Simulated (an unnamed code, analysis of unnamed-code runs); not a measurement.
# V_B in BP (F-43m), charge −1, part 2 of 2

How does the lattice of BP (F-43m) respond to V_B at charge −1, and which states lie at the filling edge? The model is a cell of 54 host atoms with 1 B taken out.

unnamed code; plane-wave PAW DFT, PBE; relaxation and single points of a defect supercell at fixed charge in a uniform background.

So far: The starting structure; Relaxing the atoms, PBE.

## (3) Single point on the relaxed structure

Level of this step: plane-wave PAW DFT, PBE; single point of a charged defect supercell on the structure relaxed with PBE; PAW set soft_1 (unnamed code).

Defect states can disperse in a cell of this size, so the energy is taken again at a 2×2×2 shifted mesh, on the relaxed structure. This run also reports how far each state near the gap is spread.

The sampling is now a 2×2×2 shifted mesh.

qm1.point/input.yaml reads:

```yaml
crystal:
  checkpoint: "../qm1.relax_smeared.run"
  host: checkpoint
total_charge: -1
basis:
  ecutwfc: 420
  xc_grid: 2
hamiltonian:
  xc: pbe
  pseudopotentials: { kind: paw, paw: { folder: soft_1 } }
kpoints:
  mp_grid: { grid: [2, 2, 2], shift: [0.5, 0.5, 0.5] }
scf:
  occupations: { method: fermi_dirac, width: 0.01 }
  max_iter: 100
output:
  forces: true
  eigenvalues: true
  charged_corrections:
    epsilon: 9.31
    static_epsilon: 9.42
    defect_position: [0.666667, 0.333333, 0.666667]
  eigenstates: { localisation: true }
  populations: true
  band_densities: [{ bands: [v1, v1] }, { bands: [c1, c1] }]
  write_density: true
  write_potential: true
  volumetric_format: npy
checkpoint:
  read: "../qm1.relax_smeared.run"
  write: "../qm1.point.run"
  compress: false
  write_wavefunctions: false
  write_every: 100000
```

Started as:

```bash
$ dft run input.yaml --threads 4 --pin off --max-ram 7536MiB --backend cpu --events-out ev --progress --plain --runs-dir out
```

Numbers of over 12 decimals in the logs are rounded to 6 here.

Output:

```text
[...]
Warning: at least one further symmetry operation maps every atom of the structure, as the run holds it, onto an atom to within 2.07e-5 (fractional), and is not used: no operation is sought that the atoms, as the run holds them, miss by more than 2.00e-5, [...]
crystal.checkpoint: the structure is that of <dir>, a `relax` run, at its step 12: its result, under pbe at a charge of -1 e; 53 atoms read, 0 with a starting moment; crystal.structure_sha256 for this input is
[...]
Crystal: 53 atoms, lattice volume = 635.029 Å³
Basis set: ecut = 420 eV, 12339 PW (Γ), exchange–correlation on 144×144×144 points (8 copies of the dense FFT grid, shifted against one another)
Bands: 160, of which v1, the nominal top of the filled ones, is band 107 counted from 1 (106 counted from 0)
Symmetry: 1 space group operations
[...]
k-points: 4 of 8 (time reversal used)
[...]
Stability of the state it starts from, as read at its close in the unpolarized treatment: not read negative (Ritz values of 1 − χ₀K, real part plus size of imaginary part, from 1.4 to 2.0, by its mixing steps under no symmetry)
[...]
iter 1 solved again at ethr=5.93e-4 eV; its pass at ethr=3.10e-3 eV (dr2=1.27e0 eV) is discarded
[...]
SCF iter  14: F=-24466.165568 eV  HF=-24466.165568 eV  |F-HF|=3.47e-8  |Δ(HF+E_count)|=   2.69e-8  Δρ=1.65e-6  dr2=4.66e-8  ethr=4.67e-11  ⟨swp⟩=20.0  Hψ=6061  notcnv=0
SCF 1 converged in 14 iterations: F = -24466.165568 eV  dr2 = 4.66e-8
[...]
SCF converged after 14 iterations
Free energy (F): -24466.165568 eV
[...]
Internal energy: -24466.148635 eV  (E = F + TS)
E sigma→0 (E₀):  -24466.157102 eV
Entropy (-TS):   -0.016933 eV (-0.319 meV/atom)
Fermi energy:    9.884561 eV
[...]
--- Forces (eV/Å), atoms counted from 1 ---
  atom   1  B      0.00734641     0.10371217     0.00732392
  atom   2  P      0.01916779     0.02332125     0.05284139
  [... 8 atoms left out ...]
  atom  11  B     -0.28012077    -0.01250200     0.08024877
  [... 10 atoms left out ...]
  atom  22  P      0.84411105     0.84503270     0.90310408
  [... 1 atom left out ...]
  atom  24  P     -0.81354454    -0.81276611     0.98470699
  atom  25  B     -0.05849984     0.15053351    -0.06127247
  [... 2 atoms left out ...]
  atom  28  P     -0.78418381     0.90213852    -0.91052913
  atom  29  B     -0.33265543    -0.07992438    -0.15966558
  [... 7 atoms left out ...]
  atom  37  B      0.15210492    -0.05933973    -0.06035666
  [... 2 atoms left out ...]
  atom  40  P      0.90239663    -0.78396008    -0.91017360
  atom  41  B     -0.07692067    -0.33082479    -0.15833681
  [... 10 atoms left out ...]
  atom  52  B     -0.01170587    -0.27899155     0.07993089
  [... 1 atom left out ...]
  max |Σ_I F_I| component: 2.48e-5 eV/Å
--- Charged-cell corrections in eV (Makov–Payne, q = -1.000 e, ε = 9.310 of the electrons, 9.420 with the ions) ---
[...]
E_corr1          = +0.259865  (monopole, q²α_M/2εL)
  F Makov-Payne    = n/a  (the rows are of the electrons' constant alone; dft place-levels tells what screens the charge)
[...]
--- Band table (eV) ---
[...]
[... further k-points left out ...]
--- Löwdin populations: 53 sites ---
  site symbol       q [e]
     0      B      3.6426
     1      P      4.3041
  [... 8 atoms left out ...]
    10      B      3.6512
  [... 10 atoms left out ...]
    21      P      4.6509
  [... 1 atom left out ...]
    23      P      4.5685
    24      B      3.6430
  [... 2 atoms left out ...]
    27      P      4.5690
    28      B      3.6413
  [... 7 atoms left out ...]
    36      B      3.6430
  [... 2 atoms left out ...]
    39      P      4.5690
    40      B      3.6413
  [... 10 atoms left out ...]
    51      B      3.6513
  [... 1 atom left out ...]
  spilling = 0.008303 (of n_electrons = 214.000000)
--- Band densities, each state counted as filled ---
  window                                       electrons  max residual (eV)  cut levels
  bands: [v1, v1]                               2.000000             9.5e-7           0
  bands: [c1, c1]                               2.000000             6.6e-6           0
```

Run time: 58 s. Hardware: 4 threads of Arm Neoverse N1, shared host; peak memory 2.1 GiB; 3.7 min of CPU time.

Reading the cycles: dr2 is the Hartree energy of the density residual (eV), the measure of convergence; HF is the Harris–Foulkes estimate of the energy, which meets the free energy F at convergence.

Under PBE at a 2×2×2 shifted mesh the largest force component on this structure is 0.98 eV/Å, so it isn't at rest in these settings.

From eigenstates.tsv, first k-point; energies on the run's zero. The participation number counts the atoms that a state is spread over, of 53; bands count from 0.

| spin | band | energy (eV) | occupation | participation | largest share on | share |
| --- | --- | --- | --- | --- | --- | --- |
| both | 100 | 7.696 | 2.00 | 45.2 | B45 | 0.04 |
| both | 101 | 7.700 | 2.00 | 45.0 | P22 | 0.04 |
| both | 102 | 7.723 | 2.00 | 45.9 | P22 | 0.04 |
| both | 103 | 8.374 | 2.00 | 44.5 | P24 | 0.04 |
| both | 104 | 8.380 | 2.00 | 44.4 | P40 | 0.03 |
| both | 105 | 9.622 | 2.00 | 6.3 | P22 | 0.37 |
| both | 106 | 9.950 | 0.00 | 10.1 | P40 | 0.21 |
| both | 107 | 9.970 | 0.00 | 10.3 | P24 | 0.27 |
| both | 108 | 10.678 | 0.00 | 49.2 | P18 | 0.03 |
| both | 109 | 10.682 | 0.00 | 48.4 | P24 | 0.04 |
| both | 110 | 10.682 | 0.00 | 47.9 | P40 | 0.04 |

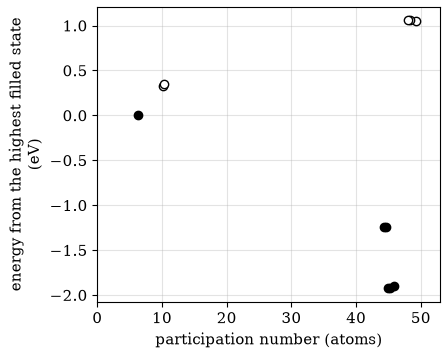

States next to the filling edge at the first k-point: energy against spread. Filled marks are occupied, open marks empty.

Löwdin populations of the atoms near the centre, and their excess over far atoms of the same element, which can also hold differences between inequivalent host sites (the log counts sites from 0):

| atom | distance from the centre (Å) | electrons | excess |
| --- | --- | --- | --- |
| P24 | 2.16 | 4.569 | 0.261 |
| P22 | 2.16 | 4.651 | 0.343 |
| P28 | 2.17 | 4.569 | 0.261 |
| P40 | 2.17 | 4.569 | 0.261 |
| B25 | 3.22 | 3.643 | 0.001 |
| B37 | 3.22 | 3.643 | 0.001 |
| B29 | 3.22 | 3.641 | -0.001 |
| B41 | 3.22 | 3.641 | -0.001 |

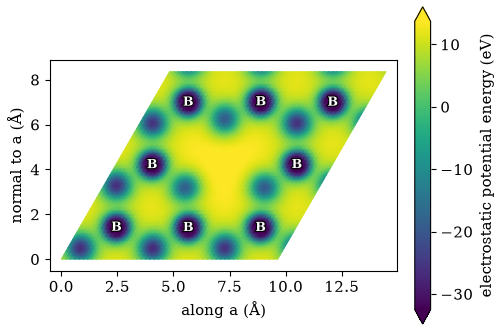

Electrostatic potential energy in the ac plane at fractional y = 0.333, through the centre, with atoms of B within 0.45 Å of it. With pseudopotentials it is smooth inside the atoms' cores, unlike the true potential.

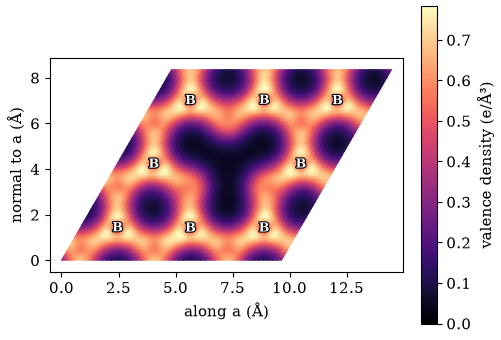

Valence density in the ac plane at fractional y = 0.333, through the centre, with atoms of B within 0.45 Å of it. It is the smooth field of the valence electrons, not physical close to the nuclei.

From the caveats of place-levels on the PBE run of this state at a 2×2×2 shifted mesh, each cut to its opening words:

- charge −1: it parts from the run at its places by a charge that spreads by about 1.5 Å along one vector (1.4 Å or more is wide), by its potential at epsilon 9.31, taken [...]
- charge −1: its alignment with the host at atomic sites is doubtful: the mean over the far sites moves by +0.1249 eV from their farther parts to their nearer, more than [...]
- charge −1: the host's ions (past the first shell or, of a walk that freed a part, those that it held) aren't shown at rest: they stand up to 0.019 Å off their sites, 4.03 [...]

## (4) Results

* charge: −1
* total moment: none, the run has no spin polarisation
* energy gained in the first finished relaxation of this state as set up: 1.64 eV, from the randomly displaced start
* largest displacement from the ideal sites: 0.19 Å
* atoms nearest to the centre: P 2.16, P 2.16, P 2.17, P 2.17, B 3.22, B 3.22, B 3.22, B 3.22, B 3.23, B 3.23, B 3.23, B 3.23, B 3.23, B 3.23 Å
* states at the filling edge: filled in part

What this shows: At charge −1 the cell relaxes by 1.64 eV from its start (a figure that depends in part on that start) in its first finished relaxation; after the last one (PBE) atoms stand up to 0.19 Å from the ideal sites. place-levels (PBE) holds charge −1 at 0 μB (lowest) and 2 μB (0.24 eV over the lowest), and puts (0/−1) at 1.23 eV above the valence top, with a gap of 1.25 eV. The energy fell by 1.636 eV from the randomly displaced start; against the sites as typed, P40 ends farthest off, by 0.19 Å, once the mean shift is taken out. Against a neutral run at the same places, place-levels reads the difference in charge as wide (1.45 Å where it is widest against the cell, wide from 1.36 Å); the carrier so read can be that of either run. Under PBE at a 2×2×2 shifted mesh, some levels at the filling edge are filled in part, under a smearing of 0.01 eV. What this leaves open: PBE makes the gap too small and tends to spread out bound carriers; force components of up to 0.98 eV/Å remain in a run at the final settings.

[Logs are printed without paths, hosts, clocks, repeated set-up lines and the standing remarks that a program may print on its own settings, such as how far it seeks lower states.]

[Hosts, paths, dates, database ids (printed as entryN), source tags and the programs' standing remarks are cut or masked in the printed files.]

[A defect's name tells the site on which it was built; relaxed atoms can leave that site.]

[For some hosts the program warned that the k-mesh of the response run may be too coarse for force constants and the static dielectric constant; such warnings are not shown here.]
